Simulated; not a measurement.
# SrGaSnH: ions taken out, part 2 of 2

Aim: for SrGaSnH, relax the crystal and see what removing or replacing H costs.

DFT PBE, scalar-relativistic, plane waves, PAW.

## 7. Coarse relaxation

The input, input.yaml:

```yaml
crystal:
  lattice:
    - [4.4829, 0.0, 0.0]
    - [-2.24145, 3.8823052826, 0.0]
    - [0.0, 0.0, 5.1912]
  atoms:
    - { symbol: Sr, position: [0.0, 0.0, 0.0] }
    - { symbol: Ga, position: [0.6666666667, 0.3333333333, 0.6006] }
    - { symbol: Sn, position: [0.3333333333, 0.6666666667, 0.4521] }
basis:
  ecutwfc: 420
kpoints:
  mp_grid: { grid: [6, 6, 4] }
hamiltonian:
  xc: pbe
scf:
  occupations: { method: gaussian, width: 0.1 }
output:
  forces: true
  stress: true
  eigenvalues: true
relax:
  adjacent_minimum: "off"
  f_tol: 0.0325
  max_steps: 70
  cell: { stress_tol: 0.24 }
```

Run with:

```sh
> dft run input.yaml --threads 2 --pin off --max-ram 5120MiB --backend cpu --events-out ev --progress --plain --runs-dir out
```

The program printed:

```text
Warning: RAYON_NUM_THREADS=2 ignored (pool sized by the plan → 2); use --threads N
Engine: dft, x86_64-unknown-linux-gnu
Pseudopotentials: kind: paw
Pseudopotential: Sr, paw, valence charge 10, recommended cutoff 420 eV (normal), Sr.paw
Pseudopotential: Ga, paw, valence charge 13, recommended cutoff 420 eV (normal), Ga.paw
Pseudopotential: Sn, paw, valence charge 14, recommended cutoff 420 eV (normal), Sn.paw
Functional definition: PBE
  parameter kappa = 0.804
  parameter beta = 0.06672455060314922
  exchange = pbe_x(kappa = kappa, mu = beta*pi^2/3)
  correlation = pbe_c(beta = beta)
Crystal: 3 atoms, lattice volume = 90.348 Å³
Basis set: ecut = 420 eV, 1811 PW (Γ), exchange–correlation on 60×60×72 points (8 copies of the dense FFT grid, shifted against one another)
Bands: 23, of which v1, the nominal top of the filled ones, is band 19 counted from 1 (18 counted from 0)
Symmetry: 6 space group operations
Space group: P3m1 (ITA 156), of the structure as read, at distance tolerance 4.5e-5 Å
k-points: 24 of 144 (time reversal used)
Non-local potential: Sr, projectors of the file, l = 0: 3, l = 1: 2, l = 2: 2
Non-local potential: Ga, projectors of the file, l = 0: 2, l = 1: 2, l = 2: 3, l = 3: 1
Non-local potential: Sn, projectors of the file, l = 0: 2, l = 1: 2, l = 2: 2, l = 3: 2
PAW form: soft (Blöchl's): semilocal exchange-correlation on the pseudo side does not see the compensation charge
PAW one-centre angular grid: Sr, 110 points (default); XC on 64 Gauss nodes
PAW one-centre angular grid: Ga, 590 points (default); XC on 64 Gauss nodes
PAW one-centre angular grid: Sn, 590 points (default); XC on 64 Gauss nodes
Initial density: superposition of atomic densities (neutral atoms: chi_scale 0, normalization atom), corrected by the library's trained network
Initial wavefunctions: pseudopotential atomic-orbital guess
Functional: x = pbe(κ = 0.804, μ = 0.2195149727645171), c = pbe(β = 0.06672455060314922)
SCF iter   1: F=—  HF=-13352.957066 eV  |F-HF|=—  |Δ(HF+E_count)|=         —  Δρ=2.92e-3  dr2=1.34e-2  ethr=1.77e-3  ⟨swp⟩=7.3  Hψ=2968  notcnv=0
preconditioner: auto → Resta (q_TF=auto, 2.351 Å⁻¹)  ε∞=2.9  [insulator: Δε(μ)=0.313 eV  Ē_g=16.793 eV  σ=0.100 eV  W_gap=0.73  n_scr=20 (ndim 8)  ℏωp=23.1 eV  f_vac=0.000  D(μ)=0.61/eV (n_scr^D=0)  ε∞_Penn≈2.9]
SCF iter   2: F=—  HF=-13352.954853 eV  |F-HF|=—  |Δ(HF+E_count)|=   2.21e-3  Δρ=1.65e-3  dr2=4.41e-3  ethr=3.61e-5  ⟨swp⟩=2.4  Hψ=1092  notcnv=0
SCF iter   3: F=—  HF=-13352.954847 eV  |F-HF|=—  |Δ(HF+E_count)|=   6.34e-6  Δρ=9.00e-4  dr2=7.92e-4  ethr=1.19e-5  ⟨swp⟩=2.0  Hψ=779  notcnv=0
SCF iter   4: F=—  HF=-13352.954308 eV  |F-HF|=—  |Δ(HF+E_count)|=   5.39e-4  Δρ=2.27e-4  dr2=8.40e-5  ethr=2.14e-6  ⟨swp⟩=2.0  Hψ=778  notcnv=0
SCF iter   5: F=—  HF=-13352.954305 eV  |F-HF|=—  |Δ(HF+E_count)|=   3.56e-6  Δρ=1.08e-4  dr2=1.30e-5  ethr=2.27e-7  ⟨swp⟩=2.0  Hψ=969  notcnv=0
SCF iter   6: F=—  HF=-13352.954308 eV  |F-HF|=—  |Δ(HF+E_count)|=   3.51e-6  Δρ=2.60e-5  dr2=6.96e-7  ethr=3.51e-8  ⟨swp⟩=2.0  Hψ=779  notcnv=0
SCF iter   7: F=-13352.954309 eV  HF=-13352.954309 eV  |F-HF|=3.87e-9  |Δ(HF+E_count)|=   5.06e-7  Δρ=8.40e-6  dr2=7.31e-8  ethr=2.70e-10  ⟨swp⟩=7.9  Hψ=2960  notcnv=0
SCF 1 converged in 7 iterations: F = -13352.954309 eV  dr2 = 7.31e-8
relax step   1: F+E_penalty+E_count = -13352.95430887 eV  Δ(F+E_penalty+E_count) = +0.000e0 eV  max|allowed force component| = 2.769e-2 eV/Å  Δτ_max = 0.0000 Å  P = -0.178 GPa  Ω = 90.348 Å³  (7 SCF iters, dr2 threshold 1.00e-7 eV, accepted)
Crystal: 3 atoms, lattice volume = 89.870 Å³
Basis set: ecut = 420 eV, 1787 PW (Γ), exchange–correlation on 60×60×72 points (8 copies of the dense FFT grid, shifted against one another)
Initial density: handed on by an earlier stage of this run
Initial wavefunctions: those handed on with the density
iter 1 solved again at ethr=9.33e-6 eV; its pass at ethr=3.10e-3 eV (dr2=3.45e-3 eV) is discarded
SCF iter   1: F=—  HF=-13352.980630 eV  |F-HF|=—  |Δ(HF+E_count)|=         —  Δρ=1.40e-3  dr2=3.55e-3  ethr=9.33e-6  ⟨swp⟩=2.5  Hψ=3916  notcnv=0
preconditioner: auto → Kerker (q_TF=auto, 2.353 Å⁻¹)  [metal: Δε(μ)=0.043 eV  Ē_g=16.841 eV  σ=0.100 eV  W_gap=0.23  n_scr=20 (ndim 8)  ℏωp=23.2 eV  f_vac=0.000  D(μ)=0.80/eV (n_scr^D=2)]
SCF iter   2: F=—  HF=-13352.980208 eV  |F-HF|=—  |Δ(HF+E_count)|=   4.22e-4  Δρ=9.11e-4  dr2=1.72e-3  ethr=9.33e-6  ⟨swp⟩=1.0  Hψ=554  notcnv=0
SCF iter   3: F=—  HF=-13352.979847 eV  |F-HF|=—  |Δ(HF+E_count)|=   3.61e-4  Δρ=2.56e-4  dr2=7.51e-5  ethr=4.65e-6  ⟨swp⟩=2.3  Hψ=756  notcnv=0
SCF iter   4: F=—  HF=-13352.979831 eV  |F-HF|=—  |Δ(HF+E_count)|=   1.53e-5  Δρ=1.26e-4  dr2=2.24e-5  ethr=2.03e-7  ⟨swp⟩=2.0  Hψ=790  notcnv=0
SCF iter   5: F=—  HF=-13352.979825 eV  |F-HF|=—  |Δ(HF+E_count)|=   6.42e-6  Δρ=5.48e-5  dr2=6.08e-6  ethr=6.05e-8  ⟨swp⟩=2.4  Hψ=819  notcnv=0
SCF iter   6: F=—  HF=-13352.979824 eV  |F-HF|=—  |Δ(HF+E_count)|=   1.16e-6  Δρ=1.75e-5  dr2=6.91e-7  ethr=1.64e-8  ⟨swp⟩=3.0  Hψ=987  notcnv=0
SCF iter   7: F=-13352.979824 eV  HF=-13352.979824 eV  |F-HF|=1.42e-8  |Δ(HF+E_count)|=   1.08e-7  Δρ=6.36e-6  dr2=8.92e-8  ethr=8.11e-10  ⟨swp⟩=7.1  Hψ=2951  notcnv=0
SCF 2 converged in 7 iterations: F = -13352.979824 eV  dr2 = 8.92e-8
relax step   2: F+E_penalty+E_count = -13352.97982376 eV  Δ(F+E_penalty+E_count) = -2.551e-2 eV  max|allowed force component| = 2.756e-2 eV/Å  Δτ_max = 0.0049 Å  P = -0.375 GPa  Ω = 89.870 Å³  energy of the carried Pulay correction = +5.428e-5 eV  (7 SCF iters, dr2 threshold 3.00e-7 eV, accepted)
Crystal: 3 atoms, lattice volume = 88.432 Å³
Basis set: ecut = 420 eV, 1727 PW (Γ), exchange–correlation on 60×60×72 points (8 copies of the dense FFT grid, shifted against one another)
iter 1 solved again at ethr=5.35e-6 eV; its pass at ethr=3.10e-3 eV (dr2=1.98e-3 eV) is discarded
SCF iter   1: F=—  HF=-13352.983308 eV  |F-HF|=—  |Δ(HF+E_count)|=         —  Δρ=9.13e-4  dr2=1.98e-3  ethr=5.35e-6  ⟨swp⟩=2.0  Hψ=3716  notcnv=0
preconditioner: auto → Kerker (q_TF=auto, 2.360 Å⁻¹)  [metal: Δε(μ)=0.046 eV  Ē_g=16.868 eV  σ=0.100 eV  W_gap=0.25  n_scr=20 (ndim 8)  ℏωp=23.4 eV  f_vac=0.000  D(μ)=1.03/eV (n_scr^D=2)]
SCF iter   2: F=—  HF=-13352.982955 eV  |F-HF|=—  |Δ(HF+E_count)|=   3.54e-4  Δρ=5.77e-4  dr2=8.62e-4  ethr=5.35e-6  ⟨swp⟩=1.2  Hψ=558  notcnv=0
SCF iter   3: F=—  HF=-13352.982737 eV  |F-HF|=—  |Δ(HF+E_count)|=   2.18e-4  Δρ=2.85e-4  dr2=8.50e-5  ethr=2.33e-6  ⟨swp⟩=2.0  Hψ=782  notcnv=0
SCF iter   4: F=—  HF=-13352.982674 eV  |F-HF|=—  |Δ(HF+E_count)|=   6.28e-5  Δρ=9.41e-5  dr2=9.71e-6  ethr=2.30e-7  ⟨swp⟩=2.2  Hψ=825  notcnv=0
SCF iter   5: F=—  HF=-13352.982674 eV  |F-HF|=—  |Δ(HF+E_count)|=   5.36e-8  Δρ=3.28e-5  dr2=1.66e-6  ethr=2.62e-8  ⟨swp⟩=2.5  Hψ=968  notcnv=0
SCF iter   6: F=-13352.982674 eV  HF=-13352.982674 eV  |F-HF|=2.90e-9  |Δ(HF+E_count)|=   1.84e-7  Δρ=8.48e-6  dr2=1.04e-7  ethr=8.11e-10  ⟨swp⟩=8.9  Hψ=3324  notcnv=0
SCF 3 converged in 6 iterations: F = -13352.982674 eV  dr2 = 1.04e-7
relax step   3: F+E_penalty+E_count = -13352.98267357 eV  Δ(F+E_penalty+E_count) = -2.850e-3 eV  max|allowed force component| = 2.228e-2 eV/Å  Δτ_max = 0.0133 Å  P = +0.085 GPa  Ω = 88.432 Å³  energy of the carried Pulay correction = +2.355e-4 eV  (6 SCF iters, dr2 threshold 3.00e-7 eV, accepted)
Basis set: ecut = 420 eV, 1727 PW (Γ), exchange–correlation on 64×64×72 points (8 copies of the dense FFT grid, shifted against one another)
Initial wavefunctions: pseudopotential atomic-orbital guess (no wavefunctions were taken with the density)
iter 1 solved again at ethr=8.13e-7 eV; its pass at ethr=3.10e-3 eV (dr2=3.01e-4 eV) is discarded
SCF iter   1: F=—  HF=-13352.982189 eV  |F-HF|=—  |Δ(HF+E_count)|=         —  Δρ=1.84e-4  dr2=9.25e-7  ethr=8.13e-7  ⟨swp⟩=3.2  Hψ=4557  notcnv=0
preconditioner: auto → Kerker (q_TF=auto, 2.360 Å⁻¹)  [metal: Δε(μ)=0.066 eV  Ē_g=16.895 eV  σ=0.100 eV  W_gap=0.36  n_scr=20 (ndim 8)  ℏωp=23.4 eV  f_vac=0.000  D(μ)=1.06/eV (n_scr^D=2)]
SCF iter   2: F=—  HF=-13352.982388 eV  |F-HF|=—  |Δ(HF+E_count)|=   1.98e-4  Δρ=9.54e-5  dr2=4.30e-7  ethr=2.50e-9  ⟨swp⟩=2.8  Hψ=1030  notcnv=0
SCF iter   3: F=—  HF=-13352.982451 eV  |F-HF|=—  |Δ(HF+E_count)|=   6.36e-5  Δρ=2.14e-5  dr2=3.49e-8  ethr=1.16e-9  ⟨swp⟩=2.0  Hψ=764  notcnv=0
SCF iter   4: F=—  HF=-13352.982454 eV  |F-HF|=—  |Δ(HF+E_count)|=   3.20e-6  Δρ=5.20e-6  dr2=1.06e-8  ethr=9.44e-11  ⟨swp⟩=2.0  Hψ=781  notcnv=0
SCF iter   5: F=—  HF=-13352.982455 eV  |F-HF|=—  |Δ(HF+E_count)|=   1.70e-7  Δρ=1.22e-6  dr2=3.05e-9  ethr=2.88e-11  ⟨swp⟩=2.2  Hψ=954  notcnv=0
SCF iter   6: F=-13352.982455 eV  HF=-13352.982455 eV  |F-HF|=9.09e-11  |Δ(HF+E_count)|=  4.40e-10  Δρ=4.98e-7  dr2=6.01e-10  ethr=1.87e-12  ⟨swp⟩=3.8  Hψ=2597  notcnv=0
SCF 4 converged in 6 iterations: F = -13352.982455 eV  dr2 = 6.01e-10
relax step   4: F+E_penalty+E_count = -13352.98245467 eV  Δ(F+E_penalty+E_count) = +2.189e-4 eV  max|allowed force component| = 2.226e-2 eV/Å  Δτ_max = 0.0000 Å  P = +0.084 GPa  Ω = 88.432 Å³  stress off target by 1.18e-1 GPa  SCF on the basis re-selected at this cell (its energy is not comparable with the rows above)  (6 SCF iters)
basis re-selected at this cell: Δ(F+E_penalty+E_count) = +2.189e-4 eV, ΔP = -0.001 GPa vs the last step (what re-selecting the basis moved, of the pressure what is left beyond the Pulay correction that the steps carried, after the strain that the cell walked since its last selection, with what the two solves' SCF thresholds leave and, on support functions, any second-order correction that the steps lacked; it is no measure of the basis error at this ecutwfc). The dense FFT grid was sized anew with the basis: this SCF ran on 32×32×36 points, the steps before it on 30×30×36, so part of this shift can come from that change (see relax.cell in the input reference). This SCF's stress stands 1.18e-1 GPa from its target on what of the cell is left free (relax.cell.stress_tol is 2.40e-1 GPa) and its largest allowed force component is 2.23e-2 eV/Å (relax.f_tol is 3.25e-2 eV/Å): within both
SCF converged after 6 iterations
Free energy (F): -13352.982455 eV
Harris-Foulkes:  -13352.982455 eV  (|F-HF|=9.09e-11)
Internal energy: -13352.977160 eV  (E = F + TS)
E sigma→0 (E₀):  -13352.979807 eV
Entropy (-TS):   -0.005295 eV (-1.765 meV/atom)
Fermi energy:    8.394540 eV
--- Per-component energies (eV) ---
  E_band       = -260.012336
  E_kinetic    = 547.346461
  E_local      = -3890.244470  (includes V_loc(G=0)·N_el)
  E_nonlocal   = 591.576847
  E_hartree    = 1806.033921
  E_xc         = -624.707914
  E_vxc        = -315.841427  (∫ρ·V_xc dr)
  E_paw        = -8818.469039  (= ΣΔE_a)
  E_vpaw       = -804.917518  (= ΣTr[D̂ρ^β])
  E_aug_tail   = -0.000108  (compensation charges beyond the density's cutoff)
  E_ewald      = -2964.512857
  E_smearing   = -0.005295  (= −TS)
  E_closure    = -0.000000  (closes the sum)
  Σ components = -13352.982455   (vs F -13352.982455, Δ=0.00e0)
--- Forces (eV/Å), atoms counted from 1 ---
  atom   1  Sr     0.00000000    -0.00000000    -0.01847879
  atom   2  Ga     0.00000000     0.00000000    -0.00378106
  atom   3  Sn    -0.00000000    -0.00000000     0.02226228
  max |Σ_I F_I| component: 2.44e-6 eV/Å
--- Stress (GPa, compression-positive) ---
        0.118046       0.000000       0.000000
        0.000000       0.118046       0.000000
        0.000000       0.000000       0.015462
  P = ⅓ Tr σ = 0.0839 GPa (0.839 kbar)
--- Band table (eV; the first three rows and the last of 24) ---
  k-point 0: bands = ["-27.2840", "-12.7600", "-12.7600", "-12.7283", "-12.7212", "-12.7212", "-9.3632", "-9.2540", "-9.2540", "-6.3635", "-6.3635", "-6.3564", "-6.3331", "-6.3331", "-1.0269", "6.0329", "7.7424", "7.7424", "8.0660", "8.9755", "11.3231", "11.3231", "11.8068"]
  k-point 1: bands = ["-27.2836", "-12.7599", "-12.7599", "-12.7271", "-12.7217", "-12.7217", "-9.3867", "-9.2522", "-9.2522", "-6.3643", "-6.3643", "-6.3552", "-6.3330", "-6.3330", "-0.8037", "4.8372", "7.9970", "7.9970", "8.4348", "10.1561", "10.3597", "10.3597", "11.8466"]
  k-point 2: bands = ["-27.2833", "-12.7598", "-12.7598", "-12.7258", "-12.7223", "-12.7223", "-9.4100", "-9.2503", "-9.2503", "-6.3650", "-6.3650", "-6.3540", "-6.3330", "-6.3330", "-0.5424", "4.0023", "8.3687", "8.3687", "8.6934", "9.7853", "9.7853", "11.1162", "11.1162"]
  k-point 23: bands = ["-27.2784", "-12.7597", "-12.7582", "-12.7232", "-12.7213", "-12.7200", "-9.3716", "-9.3227", "-9.3121", "-6.3760", "-6.3541", "-6.3377", "-6.3332", "-6.3310", "1.2713", "2.1124", "5.5856", "6.7895", "7.2989", "10.2882", "12.0135", "12.0670", "13.0039"]
--- Relaxed structure (3 steps of the walk, 3 accepted, 1 SCFs on fresh bases) ---
  F+E_penalty+E_count = -13352.98245467 eV   max|allowed force component| = 2.226e-2 eV/Å   (the final SCF, on the basis selected at the relaxed cell)
  cell:  # Å, volume = 88.4316 Å³
    - [4.539487541714547, 4.1883194489745684e-18, -3.8481976266203937e-34]
    - [-2.2697437708572736, 3.93131153128777, 2.4795382972162374e-34]
    - [-4.4562143967915365e-34, 7.42702399465256e-35, 4.95522108484156]
  atoms:
    - { symbol: Sr, position: [1.5433567463227703e-34, 3.086713492645541e-34, 0.0012841387413534287] }
    - { symbol: Ga, position: [0.6666666666666665, 0.33333333333333326, 0.6015376744183302] }
    - { symbol: Sn, position: [0.33333333333333326, 0.6666666666666665, 0.4498781868403164] }
```

It took 5.9 s on 2 threads of INTEL XEON PLATINUM 8581C at 2.30GHz (Emerald Rapids), shared host; peak memory 0.44 GiB.

Step by step:

| step | energy from step 1 (eV/cell) | largest force component (eV/Å) | pressure (GPa) | volume (Å³) |
| --- | --- | --- | --- | --- |
| 1 | 0.0000 | 0.0277 | -0.18 | 90.35 |
| 2 | -0.0255 | 0.0276 | -0.38 | 89.87 |
| 3 | -0.0284 | 0.0223 | 0.09 | 88.43 |
| 4 | -0.0281 | 0.0223 | 0.08 | 88.43 |

Step 1 is the start. Step 4 repeats the geometry before on a plane-wave basis chosen anew for that cell, so the energy can jump there without any move; the table keeps such jumps.

| input's cell | before | after | change |
| --- | --- | --- | --- |
| a (Å) | 4.483 | 4.539 | +1.3 % |
| b (Å) | 4.483 | 4.539 | +1.3 % |
| c (Å) | 5.191 | 4.955 | -4.5 % |
| volume (Å³/atom) | 30.12 | 29.48 | -2.1 % |

Largest move: Sn3, 0.01 Å, apart from the change of the cell.

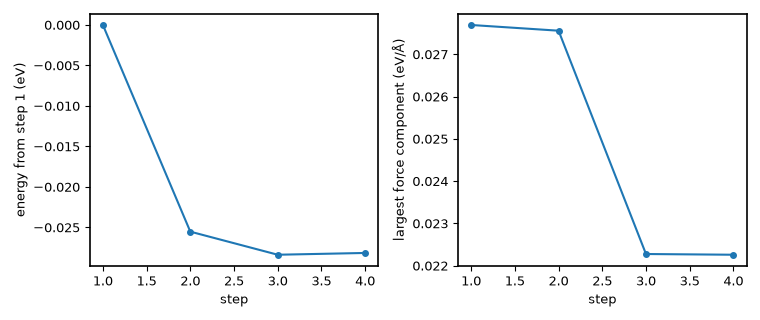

Energy and largest force along the relaxation.

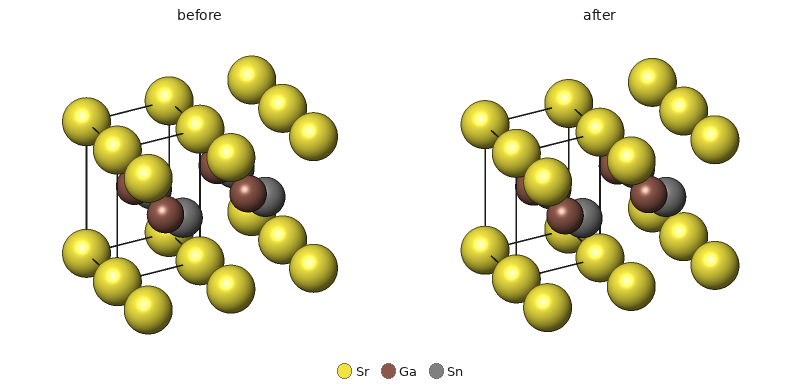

Before and after, at one scale, seen slightly off an axis. 2×2×1 cells are drawn; atoms on the faces stand again on the opposite ones.

## 8. The relaxation

The input, input.yaml:

```yaml
crystal:
  lattice:
    - [4.5394875417, 0.0, 0.0]
    - [-2.2697437709, 3.9313115313, 0.0]
    - [0.0, 0.0, 4.9552210848]
  atoms:
    - { symbol: Sr, position: [0.0, 0.0, 0.0012841387] }
    - { symbol: Ga, position: [0.6666666667, 0.3333333333, 0.6015376744] }
    - { symbol: Sn, position: [0.3333333333, 0.6666666667, 0.4498781868] }
basis:
  ecutwfc: 420
kpoints:
  mp_grid: { grid: [12, 12, 8] }
hamiltonian:
  xc: pbe
scf:
  occupations: { method: gaussian, width: 0.1 }
output:
  forces: true
  stress: true
  eigenvalues: true
relax:
  adjacent_minimum: "off"
  f_tol: 0.025
  max_steps: 70
  cell: { stress_tol: 0.12 }
```

Run with:

```sh
> dft run input.yaml --threads 2 --pin off --max-ram 5120MiB --backend cpu --events-out ev --progress --plain --runs-dir out
```

The program printed, shortened:

```text
Warning: RAYON_NUM_THREADS=2 ignored (pool sized by the plan → 2); use --threads N
[...]
[... 5 set-up lines as earlier in the session ...]
[...]
Crystal: 3 atoms, lattice volume = 88.432 Å³
Basis set: ecut = 420 eV, 1727 PW (Γ), exchange–correlation on 64×64×72 points (8 copies of the dense FFT grid, shifted against one another)
Bands: 23, of which v1, the nominal top of the filled ones, is band 19 counted from 1 (18 counted from 0)
[... 2 set-up lines as earlier in the session ...]
k-points: 131 of 1152 (time reversal used)
[...]
--- Stress (GPa, compression-positive) ---
       -0.022110       0.000000       0.000000
       -0.000000      -0.022110      -0.000000
        0.000000      -0.000000      -0.052368
  P = ⅓ Tr σ = -0.0322 GPa (-0.322 kbar)
--- Band table (eV; the first three rows and the last of 131) ---
[... band rows left out ...]
[...]
--- Relaxed structure (3 steps of the walk, 3 accepted, 1 SCFs on fresh bases) ---
  F+E_penalty+E_count = -13352.99193650 eV   max|allowed force component| = 4.120e-3 eV/Å   (the final SCF, on the basis selected at the relaxed cell)
  cell:  # Å, volume = 88.5323 Å³
    - [4.565392866249702, 2.9032429886692705e-11, -3.7662537389786667e-19]
    - [-2.282696433149994, 3.953746200413978, -3.766253738895689e-19]
    - [-4.1111732913447783e-19, -7.120761019329319e-19, 4.904725214929783]
  atoms:
    - { symbol: Sr, position: [-4.969568523648901e-20, -4.969568523612416e-20, 5.3944993788263694e-5] }
    - { symbol: Ga, position: [0.6666666666666666, 0.3333333333333333, 0.6000423955614831] }
    - { symbol: Sn, position: [0.33333333333333337, 0.6666666666666666, 0.4526036593447287] }
```

Wall time 26 s (2 threads of INTEL XEON PLATINUM 8581C at 2.30GHz (Emerald Rapids), shared host); peak memory 0.59 GiB.

The steps of the relaxation:

| step | energy from step 1 (eV/cell) | largest force component (eV/Å) | pressure (GPa) | volume (Å³) |
| --- | --- | --- | --- | --- |
| 1 | 0.0000 | 0.0536 | 0.13 | 88.43 |
| 2 | -0.0024 | 0.0099 | -0.10 | 88.76 |
| 3 | -0.0026 | 0.0041 | -0.03 | 88.53 |
| 4 | -0.0026 | 0.0041 | -0.03 | 88.53 |

Step 1 is the start. Step 4 repeats the geometry before on a plane-wave basis chosen anew for that cell, so the energy can jump there without any move; the table keeps such jumps.

| input's cell | before | after | change |
| --- | --- | --- | --- |
| a (Å) | 4.539 | 4.565 | +0.6 % |
| b (Å) | 4.539 | 4.565 | +0.6 % |
| c (Å) | 4.955 | 4.905 | -1.0 % |
| volume (Å³/atom) | 29.48 | 29.51 | +0.1 % |

Largest move: Sn3, 0.01 Å, apart from the change of the cell.

## 9. Energies and cells of the cases

Reference energies from separate runs at this level: half an H2 molecule -15.872 eV an atom. All energies are at zero smearing, without zero-point or thermal terms.

| case | formula | energy (eV/cell) | energy to take one out or exchange it (eV) | ΔV (%) | Δ of the computed cell's vectors (%) | space group | gap (eV) |
| --- | --- | --- | --- | --- | --- | --- | --- |
| all H taken out | SrGaSn | -13352.9884 | 0.28 | -2.0 | +1.8 +1.8 -5.5 | P3m1 | 0 |

## 10. What came out

The summary covers parts 1 to 2. Changes of volume or cell count from the first structure of part 1.

| quantity | value |
| --- | --- |
| relaxed cell | a = 4.483 Å, b = 4.483 Å, c = 5.191 Å, α = 90.00°, β = 90.00°, γ = 120.00° |
| space group (0.01 Å) | P3m1 (No. 156) |
| volume | 22.59 Å³/atom |
| formation energy (elements from runs with the same settings, not shown) | -0.45 eV/atom |
| all H taken out | 0.28 eV, volume -2.0 %, gap 0 eV |
| step 4, run with occupations.method fermi_dirac, occupations.width 0.05, scf.algorithm direct_min (against step 3) | 0.0 meV/atom |

What this shows: The volume hardly moved (+0.0 %). Emptying the host costs 0.28 eV per H, and changes the volume by -2.0 %. The host's gap of 0.40 eV closes in at least one case: the change in the count of electrons leaves a band partly filled.
